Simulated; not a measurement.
# Bands of HfO₂ along high-symmetry lines

HfO₂ in the tetragonal space group P4₂/nmc, with a = 3.567 Å and c = 5.166 Å. The plot shows bands taken from a PBEsol calculation by the program (a plane-wave cutoff of 600 eV and 6 × 6 × 4 k-points). Dots are the computed points. Zero is the top of the valence band.

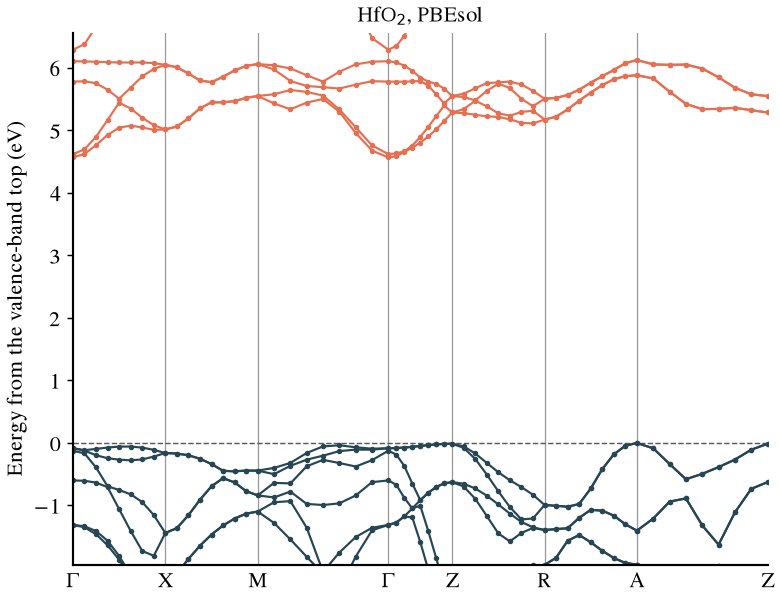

On the lines shown, the highest filled state is at A, the lowest empty one at Γ. The gap between them is 4.57 eV and indirect; the smallest vertical gap is 4.65 eV, at Γ. Another maximum, at Z, lies only 12 meV lower. Gaps from PBEsol tend to fall short of measured ones, often by a third or more. No spin–orbit coupling is included, which for Hf changes the bands noticeably. Pure HfO₂ takes this form only at high temperature.

Run time: 14 s on 4 threads of Arm Neoverse V1, shared host (SCF, dense-mesh levels and bands, from a saved state, PBEsol, HfO2, 6 atoms, k-mesh 6×6×4, cutoff 600 eV, dense mesh 14×14×10). The earlier runs whose files it reads are not counted.
